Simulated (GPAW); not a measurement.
# GaAs: how losses change with momentum transfer

GaAs, cubic, space group F4̄3m (No. 216); a = 5.654 Å. GPAW computed the loss function with PBE in the random-phase approximation, with local fields, on 14 × 14 × 14 k-points and with Lorentzian lines of 0.40 eV full width. Each curve belongs to one momentum that the fast electron hands over, and is widened by a Gaussian of 0.8 eV, much as a spectrometer would do.

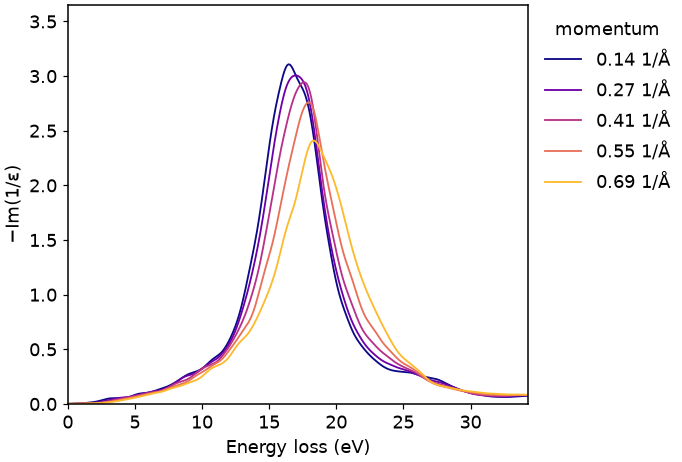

| momentum (1/Å) | highest point (eV) | its height |
| --- | --- | --- |
| 0.14 | 16.4 | 3.11 |
| 0.27 | 16.9 | 3.01 |
| 0.41 | 17.6 | 2.94 |
| 0.55 | 17.9 | 2.76 |
| 0.69 | 18.3 | 2.41 |

The highest point moves up with momentum, from 16.4 to 18.3 eV. Its height falls with each step. The momentum points along a body diagonal of the cube.

Measured cost of this study's runs, whether or not they are used above (GPAW, PBE, GaAs, 2 atoms, cutoff 500 eV), all on 1 thread of Arm Neoverse V1, shared host:

| run | k-mesh | local-field cutoff | wall time |
| --- | --- | --- | --- |
| SCF | 8×8×8 | – | 6.5 s |
| states at fixed density | 14×14×14 | – | 2.6 min |
| loss spectrum | 14×14×14 | 60 eV | 2.3 min |

Each time is that of one step. Some steps read the files of earlier runs, which need not all be listed here.
